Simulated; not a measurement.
**Run report: CH$_{8}$Si$_{2}$, geometry relaxation**

System: CH$_{8}$Si$_{2}$.
Method: RKS PBE0-D4/def2-TZVP.

Figures and captions count atoms from 1; the log counts them from 0 in places.

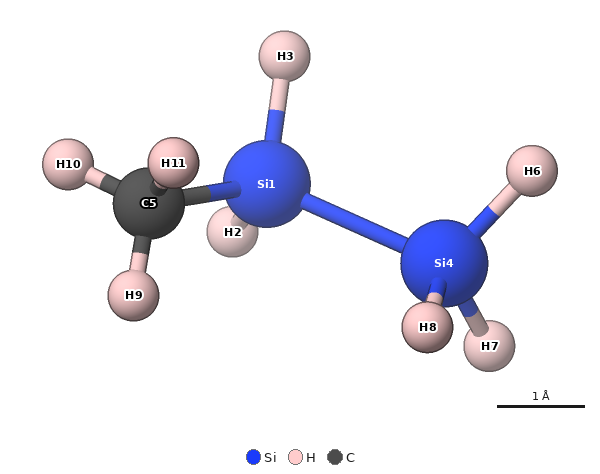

Figure 1. The input geometry (ball-and-stick view, seen at an oblique angle; atoms are numbered from 1 in the order of the input). Bond lengths as drawn: C–H 1.09 Å, C–Si 1.87 Å, H–Si 1.49 to 1.51 Å and Si–Si 2.35 Å.

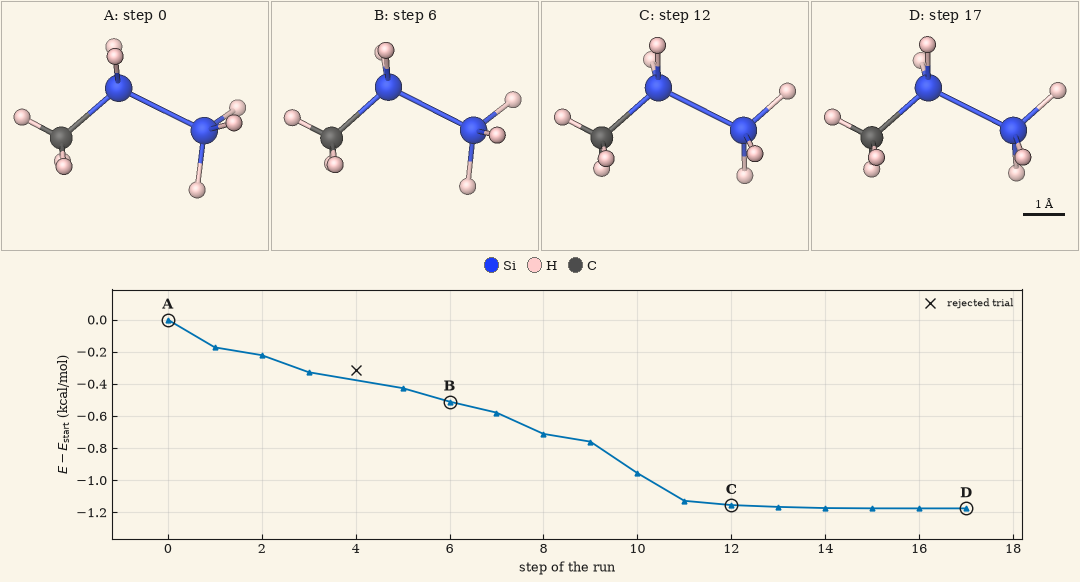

Figure 2. Frames of the relaxation (ball-and-stick view, seen at a tilt) above the curves, on which the letters mark them (the first geometry is step 0 here and step 1 in the log).

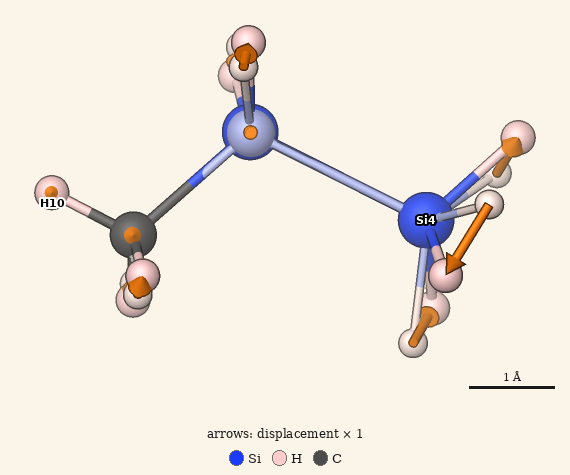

Figure 3. Start (faint) and end (solid) with the displacements as orange arrows, at true length (ball-and-stick view, seen at a tilt). The two geometries are laid on each other by the best rigid fit. The atom that moves furthest after the best rigid fit is H6 (0.99 Å). By element the largest moves are H 0.99 Å, C 0.20 Å, Si 0.16 Å. Distances before and after: Si1–H3 1.505 → 1.491 Å, Si1–Si4 2.351 → 2.341 Å, Si1–C5 1.871 → 1.877 Å. Among the angles that change: H2–Si1–H3 104.8° → 107.4°. After 17 geometry steps the energy has fallen by 1.17 kcal/mol. Largest force component: 0.52 eV/Å at the start, 0.0038 eV/Å at the end. The line search rejected the trial step at point 4 (counted from 0) and went back. (Atoms are counted from 1 in the order of the input.)

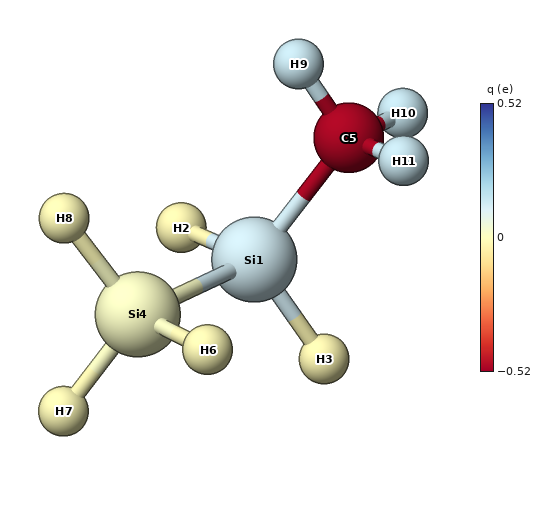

Figure 4. Mulliken charges, as the colour of each atom (ball-and-stick view, seen at a tilt; atoms are numbered from 1 in the order of the input; Mulliken charges depend strongly on the basis). By element: Si +0.02 to +0.13, H −0.02 to +0.15 and C −0.50 e.

The input and output of the run follow.

The input:
```yaml
crystal:
  periodic: [false, false, false]
  atoms:
    - {symbol: Si, position_ang: [-0.659435, -0.578643, 0.243082]}
    - {symbol: H, position_ang: [-2.000370, -1.224899, 0.262022]}
    - {symbol: H, position_ang: [-0.107314, -0.797709, 1.626405]}
    - {symbol: Si, position_ang: [-0.861312, 1.737913, -0.105311]}
    - {symbol: C, position_ang: [0.473486, -1.398568, -1.000202]}
    - {symbol: H, position_ang: [-0.263685, 2.494570, 1.025776]}
    - {symbol: H, position_ang: [-2.292536, 2.123592, -0.232700]}
    - {symbol: H, position_ang: [-0.157729, 2.115120, -1.360918]}
    - {symbol: H, position_ang: [0.087015, -1.266766, -2.013128]}
    - {symbol: H, position_ang: [0.561680, -2.469014, -0.802773]}
    - {symbol: H, position_ang: [1.469788, -0.954053, -0.953409]}
basis:
  gaussian: {orbitals: def2-TZVP}
hamiltonian: {xc: pbe0, dispersion: d4}
relax: {f_tol: 0.005, max_steps: 200}
```

Run as:
```bash
dft run in.yaml --threads 8 --pin off --events-out ev --progress --plain --max-ram 19148MiB
```

Output:
```
Functional definition: PBE0
  name "PBE0"
  cite "Adamo & Barone, J. Chem. Phys. 110, 6158 (1999) doi:10.1063/1.478522"
  cite "Perdew, Burke & Ernzerhof, Phys. Rev. Lett. 77, 3865 (1996) doi:10.1103/PhysRevLett.77.3865"
  parent pbe
  parameter a = 0.25
  parameter kappa = 0.804
  parameter beta = 0.06672455060314922
  exchange = (1 - a)*pbe_x(kappa = kappa, mu = beta*pi^2/3) + a*exact_x
  correlation = pbe_c(beta = beta)
1068 factors; their error is unknown
mean field evaluation 1: about -16910.3573 eV, gradient 4.7e1 eV
mean field evaluation 2: about -16908.3855 eV, gradient 5.1e1 eV
mean field evaluation 4: about -16915.3314 eV, gradient 1.2e0 eV
mean field evaluation 8: about -16915.3971 eV, gradient 2.3e-1 eV
mean field evaluation 16: about -16915.3972 eV, gradient 1.8e-5 eV
mean field -16915.39717903 eV, -621.6293806613 hartree, gradient 1.8e-5 eV, S^2 0.000000; 0 other end points of the search recorded, 0 dependent functions left out
the calculation of the forces begins
reference -16915.39721483 eV, -621.6293819769 hartree; 21, 21 occupied and 132, 132 virtual orbitals, 1068 factors
relax step   1: F+E_penalty+E_count = -16915.57040751 eV  Δ(F+E_penalty+E_count) = +0.000e0 eV  max|allowed force component| = 5.184e-1 eV/Å  Δτ_max = 0.0000 Å  (25 SCF iters, accepted)
these checks for a lower state are left out or cut short: starts, cluster_reference, orbital_swaps, neighbouring_geometries, increment
1068 factors; their error is unknown
mean field -16915.40436754 eV, -621.6296448344 hartree, gradient 2.3e-5 eV, S^2 0.000000; 0 other end points of the search recorded, 0 dependent functions left out
[... from here on the field's lines of each further geometry are left out, up to the last ...]
relax step   2: F+E_penalty+E_count = -16915.57787928 eV  Δ(F+E_penalty+E_count) = -7.472e-3 eV  max|allowed force component| = 8.932e-2 eV/Å  Δτ_max = 0.0403 Å  (27 SCF iters, accepted)
relax step   3: F+E_penalty+E_count = -16915.57998644 eV  Δ(F+E_penalty+E_count) = -2.107e-3 eV  max|allowed force component| = 2.394e-1 eV/Å  Δτ_max = 0.0587 Å  (27 SCF iters, accepted)
relax step   4: F+E_penalty+E_count = -16915.58458751 eV  Δ(F+E_penalty+E_count) = -4.601e-3 eV  max|allowed force component| = 9.702e-3 eV/Å  Δτ_max = 0.1002 Å  (26 SCF iters, accepted)
relax step   5: F+E_penalty+E_count = -16915.58397428 eV  Δ(F+E_penalty+E_count) = +6.132e-4 eV  max|allowed force component| = 3.061e-1 eV/Å  Δτ_max = 0.1955 Å  (27 SCF iters, rejected (line search))
relax step   6: F+E_penalty+E_count = -16915.58887861 eV  Δ(F+E_penalty+E_count) = -4.291e-3 eV  max|allowed force component| = 2.498e-2 eV/Å  Δτ_max = 0.0977 Å  (26 SCF iters, accepted)
relax step   7: F+E_penalty+E_count = -16915.59252792 eV  Δ(F+E_penalty+E_count) = -3.649e-3 eV  max|allowed force component| = 1.288e-1 eV/Å  Δτ_max = 0.0975 Å  (26 SCF iters, accepted)
relax step   8: F+E_penalty+E_count = -16915.59549798 eV  Δ(F+E_penalty+E_count) = -2.970e-3 eV  max|allowed force component| = 2.101e-1 eV/Å  Δτ_max = 0.0997 Å  (26 SCF iters, accepted)
relax step   9: F+E_penalty+E_count = -16915.60124162 eV  Δ(F+E_penalty+E_count) = -5.744e-3 eV  max|allowed force component| = 2.330e-1 eV/Å  Δτ_max = 0.0857 Å  (25 SCF iters, accepted)
relax step  10: F+E_penalty+E_count = -16915.60333930 eV  Δ(F+E_penalty+E_count) = -2.098e-3 eV  max|allowed force component| = 3.219e-1 eV/Å  Δτ_max = 0.1993 Å  (27 SCF iters, accepted)
relax step  11: F+E_penalty+E_count = -16915.61183376 eV  Δ(F+E_penalty+E_count) = -8.494e-3 eV  max|allowed force component| = 2.427e-1 eV/Å  Δτ_max = 0.0704 Å  (26 SCF iters, accepted)
relax step  12: F+E_penalty+E_count = -16915.61931738 eV  Δ(F+E_penalty+E_count) = -7.484e-3 eV  max|allowed force component| = 1.064e-2 eV/Å  Δτ_max = 0.0713 Å  (27 SCF iters, accepted)
relax step  13: F+E_penalty+E_count = -16915.62046640 eV  Δ(F+E_penalty+E_count) = -1.149e-3 eV  max|allowed force component| = 1.458e-2 eV/Å  Δτ_max = 0.0561 Å  (27 SCF iters, accepted)
relax step  14: F+E_penalty+E_count = -16915.62095955 eV  Δ(F+E_penalty+E_count) = -4.931e-4 eV  max|allowed force component| = 5.208e-2 eV/Å  Δτ_max = 0.0889 Å  (25 SCF iters, accepted)
relax step  15: F+E_penalty+E_count = -16915.62127343 eV  Δ(F+E_penalty+E_count) = -3.139e-4 eV  max|allowed force component| = 2.253e-2 eV/Å  Δτ_max = 0.0113 Å  (27 SCF iters, accepted)
relax step  16: F+E_penalty+E_count = -16915.62134891 eV  Δ(F+E_penalty+E_count) = -7.549e-5 eV  max|allowed force component| = 6.491e-4 eV/Å  Δτ_max = 0.0066 Å  (22 SCF iters, accepted)
relax step  17: F+E_penalty+E_count = -16915.62136171 eV  Δ(F+E_penalty+E_count) = -1.280e-5 eV  max|allowed force component| = 2.407e-3 eV/Å  Δτ_max = 0.0113 Å  (27 SCF iters, accepted)
the calculation of the forces begins
reference -16915.44774600 eV, -621.6312389632 hartree; 21, 21 occupied and 132, 132 virtual orbitals, 1068 factors
relax step  18: F+E_penalty+E_count = -16915.62135965 eV  Δ(F+E_penalty+E_count) = +2.059e-6 eV  max|allowed force component| = 3.835e-3 eV/Å  Δτ_max = 0.0053 Å  (21 SCF iters, accepted)
1068 factors; their error is unknown
mean field -16915.44771025 eV, -621.6312376495 hartree, gradient 1.7e-5 eV, S^2 0.000000; 1 other end points of the search recorded, 0 dependent functions left out
the calculation of the forces begins
reference -16915.44774600 eV, -621.6312389632 hartree; 21, 21 occupied and 132, 132 virtual orbitals, 1068 factors
Total energy: -16915.62139540 eV, -621.6376204609 hartree
Atom 0 at    -0.785398    -0.611779     0.140241 Å, force     0.003835    -0.000711     0.001184 eV/Å
Atom 1 at    -2.084005    -1.207185    -0.285625 Å, force    -0.000652     0.002032    -0.000268 eV/Å
Atom 2 at    -0.611135    -0.912236     1.589944 Å, force     0.000003    -0.000363     0.000222 eV/Å
Atom 3 at    -0.894474     1.709854    -0.136988 Å, force    -0.002888     0.001017    -0.001102 eV/Å
Atom 4 at     0.623974    -1.357800    -0.849218 Å, force     0.000108    -0.000750     0.000513 eV/Å
Atom 5 at     0.375458     2.349886     0.306154 Å, force     0.001156    -0.002314     0.000970 eV/Å
Atom 6 at    -2.012573     2.291447     0.654452 Å, force    -0.001271     0.000788     0.000586 eV/Å
Atom 7 at    -1.106201     2.054647    -1.570485 Å, force    -0.000284     0.000114    -0.001432 eV/Å
Atom 8 at     0.498292    -1.156408    -1.915251 Å, force    -0.000056     0.000133    -0.000329 eV/Å
Atom 9 at     0.663342    -2.440328    -0.709225 Å, force    -0.000082     0.000028    -0.000255 eV/Å
Atom 10 at     1.582308    -0.938555    -0.535156 Å, force     0.000133     0.000027    -0.000087 eV/Å
Dipole moment:     0.126829    -0.124265    -0.080140 e Å
```

Trajectory as extended XYZ (Å, eV, eV/Å), 9 of the 18 frames kept, from step=1 to step=18:
```
11
Properties=species:S:1:pos:R:3:forces:R:3 step=1 energy=-16915.57041
Si   -0.6594   -0.5786    0.2431    0.1179  -0.0908   0.5184
H    -2.0004   -1.2249    0.2620   -0.0493   0.0247  -0.1245
H    -0.1073   -0.7977    1.6264   -0.0501   0.0714  -0.2041
Si   -0.8613    1.7379   -0.1053   -0.0632  -0.1301  -0.0303
C     0.4735   -1.3986   -1.0002   -0.0417   0.0141  -0.0996
H    -0.2637    2.4946    1.0258    0.0168   0.0306  -0.0022
H    -2.2925    2.1236   -0.2327    0.0056   0.0434  -0.0032
H    -0.1577    2.1151   -1.3609    0.0111   0.0524  -0.0167
H     0.0870   -1.2668   -2.0131    0.0420  -0.0137  -0.0264
H     0.5617   -2.4690   -0.8028    0.0018   0.0103   0.0116
H     1.4698   -0.9541   -0.9534    0.0090  -0.0124  -0.0229
11
Properties=species:S:1:pos:R:3:forces:R:3 step=3 energy=-16915.57999
Si   -0.6583   -0.5903    0.2674   -0.0107  -0.0003   0.0034
H    -2.0098   -1.2158    0.2048    0.0040   0.0006  -0.0050
H    -0.1314   -0.8105    1.6443   -0.0061  -0.0046  -0.0025
Si   -0.8650    1.7228   -0.1051    0.0022   0.0050   0.0032
C     0.4795   -1.3899   -0.9922    0.1120  -0.1992   0.2394
H    -0.2152    2.4996    0.9859    0.0028   0.0032  -0.0076
H    -2.2926    2.1360   -0.1828   -0.0022  -0.0007   0.0091
H    -0.2090    2.0985   -1.3892   -0.0012  -0.0055  -0.0027
H     0.1031   -1.2456   -2.0004   -0.0741   0.0208  -0.1934
H     0.5681   -2.4682   -0.8057   -0.0258   0.1760  -0.0374
H     1.4801   -0.9551   -0.9382   -0.0010   0.0050  -0.0062
11
Properties=species:S:1:pos:R:3:forces:R:3 step=5 energy=-16915.58397 accepted=F
Si   -0.7029   -0.5988    0.2382    0.0212  -0.0482   0.0005
H    -2.0467   -1.2188    0.0375    0.0456   0.0318  -0.0069
H    -0.3071   -0.8570    1.6539   -0.0101   0.0113  -0.0325
Si   -0.8689    1.7203   -0.1084   -0.0180   0.2205  -0.0302
C     0.5337   -1.3777   -0.9456   -0.0898   0.1667  -0.1472
H     0.0351    2.4791    0.8299   -0.1917  -0.1557  -0.2238
H    -2.2827    2.1957    0.1013    0.3061  -0.0694  -0.0387
H    -0.4597    2.0437   -1.5230   -0.1023  -0.0307   0.2869
H     0.2008   -1.2261   -1.9801    0.0598  -0.0309   0.1390
H     0.6230   -2.4487   -0.7704   -0.0025  -0.1030   0.0277
H     1.5250   -0.9303   -0.8446   -0.0184   0.0076   0.0253
11
Properties=species:S:1:pos:R:3:forces:R:3 step=7 energy=-16915.59253
Si   -0.7025   -0.5992    0.2361    0.0228  -0.0365   0.0136
H    -2.0449   -1.2186    0.0422    0.0090   0.0123  -0.0141
H    -0.3010   -0.8557    1.6499   -0.0078   0.0103  -0.0222
Si   -0.8702    1.7176   -0.1093   -0.0126   0.1229  -0.0192
C     0.5320   -1.3772   -0.9474   -0.0449   0.0723  -0.0560
H     0.0254    2.4729    0.8218   -0.0700  -0.0741  -0.0952
H    -2.2713    2.1988    0.0972    0.1288  -0.0377  -0.0068
H    -0.4637    2.0507   -1.5114   -0.0497  -0.0197   0.1161
H     0.2050   -1.2283   -1.9810    0.0295  -0.0075   0.0540
H     0.6183   -2.4501   -0.7696    0.0076  -0.0349   0.0168
H     1.5225   -0.9293   -0.8397   -0.0127  -0.0073   0.0130
11
Properties=species:S:1:pos:R:3:forces:R:3 step=9 energy=-16915.60124
Si   -0.7245   -0.6058    0.2132    0.0061  -0.0225  -0.0358
H    -2.0603   -1.2147   -0.0520    0.0211   0.0059   0.0000
H    -0.3872   -0.8739    1.6410   -0.0113   0.0097  -0.0177
Si   -0.8799    1.7126   -0.1166    0.0048   0.2330  -0.0286
C     0.5607   -1.3749   -0.9224    0.0054  -0.0066   0.0625
H     0.1454    2.4445    0.6984   -0.1198  -0.1078  -0.1116
H    -2.2320    2.2372    0.2633    0.1703  -0.0845  -0.0291
H    -0.6416    2.0559   -1.5588   -0.0429  -0.0664   0.1813
H     0.2865   -1.2111   -1.9662    0.0026  -0.0033  -0.0235
H     0.6347   -2.4527   -0.7522   -0.0101   0.0487  -0.0046
H     1.5478   -0.9355   -0.7589   -0.0262  -0.0061   0.0070
11
Properties=species:S:1:pos:R:3:forces:R:3 step=12 energy=-16915.61932
Si   -0.7645   -0.6070    0.1632   -0.0036  -0.0106   0.0033
H    -2.0768   -1.2080   -0.2097   -0.0008   0.0031  -0.0034
H    -0.5370   -0.8964    1.6079   -0.0039   0.0029  -0.0012
Si   -0.8900    1.7124   -0.1298   -0.0021   0.0080   0.0004
C     0.6044   -1.3634   -0.8741   -0.0021   0.0036  -0.0031
H     0.3104    2.3809    0.4455    0.0018  -0.0032  -0.0059
H    -2.0998    2.2722    0.5328    0.0086  -0.0040   0.0035
H    -0.9526    2.0502   -1.5795   -0.0060  -0.0020   0.0010
H     0.4290   -1.1765   -1.9359    0.0063  -0.0013   0.0042
H     0.6510   -2.4441   -0.7213    0.0032   0.0065   0.0003
H     1.5754   -0.9388   -0.6102   -0.0016  -0.0030   0.0010
11
Properties=species:S:1:pos:R:3:forces:R:3 step=14 energy=-16915.62096
Si   -0.7839   -0.6106    0.1409    0.0060  -0.0084   0.0212
H    -2.0831   -1.2069   -0.2834    0.0056   0.0085   0.0013
H    -0.6091   -0.9094    1.5918    0.0004  -0.0021  -0.0156
Si   -0.8929    1.7107   -0.1352   -0.0146   0.0456  -0.0051
C     0.6233   -1.3583   -0.8506   -0.0040   0.0180  -0.0315
H     0.3749    2.3553    0.3183   -0.0506  -0.0263  -0.0191
H    -2.0220    2.2884    0.6502    0.0496  -0.0169  -0.0370
H    -1.0955    2.0507   -1.5742    0.0063   0.0008   0.0521
H     0.4918   -1.1607   -1.9177    0.0052  -0.0019   0.0293
H     0.6627   -2.4401   -0.7082    0.0053  -0.0120   0.0045
H     1.5834   -0.9375   -0.5431   -0.0092  -0.0052  -0.0001
11
Properties=species:S:1:pos:R:3:forces:R:3 step=16 energy=-16915.62135
Si   -0.7831   -0.6112    0.1427    0.0001   0.0004  -0.0003
H    -2.0835   -1.2063   -0.2783    0.0000  -0.0002  -0.0001
H    -0.6039   -0.9106    1.5920   -0.0001  -0.0003   0.0000
Si   -0.8943    1.7101   -0.1362    0.0001  -0.0001  -0.0002
C     0.6222   -1.3583   -0.8518   -0.0001  -0.0002   0.0001
H     0.3697    2.3521    0.3210    0.0001  -0.0002  -0.0006
H    -2.0223    2.2897    0.6427    0.0003   0.0002   0.0004
H    -1.0908    2.0539   -1.5722   -0.0005   0.0002   0.0001
H     0.4909   -1.1591   -1.9175    0.0003   0.0001   0.0001
H     0.6626   -2.4406   -0.7099    0.0002   0.0001  -0.0002
H     1.5820   -0.9381   -0.5435   -0.0004  -0.0001   0.0006
11
Properties=species:S:1:pos:R:3:forces:R:3 step=18 energy=-16915.62136
Si   -0.7854   -0.6118    0.1402    0.0038  -0.0007   0.0012
H    -2.0840   -1.2072   -0.2856   -0.0007   0.0020  -0.0003
H    -0.6111   -0.9122    1.5899    0.0000  -0.0004   0.0002
Si   -0.8945    1.7099   -0.1370   -0.0029   0.0010  -0.0011
C     0.6240   -1.3578   -0.8492    0.0001  -0.0008   0.0005
H     0.3755    2.3499    0.3062    0.0012  -0.0023   0.0010
H    -2.0126    2.2914    0.6545   -0.0013   0.0008   0.0006
H    -1.1062    2.0546   -1.5705   -0.0003   0.0001  -0.0014
H     0.4983   -1.1564   -1.9153   -0.0001   0.0001  -0.0003
H     0.6633   -2.4403   -0.7092   -0.0001   0.0000  -0.0003
H     1.5823   -0.9386   -0.5352    0.0001   0.0000  -0.0001
```

Key numbers:

| quantity | value |
| --- | --- |
| outcome | converged |
| total energy | −16915.6214 eV |
| mean-field energy | −16915.4477 eV |
| dispersion energy | −0.1736 eV |
| SCF solution under orbital rotations | stable |
| largest force (length of the vector) at the end | 0.004 eV/Å |
| dipole moment | 0.94 D |
| hardware | 8 threads of Intel Xeon, 31 GiB of memory available, shared host |
| wall time | 11 s (CPU time 63 s) |
| peak memory | 0.6 GiB |
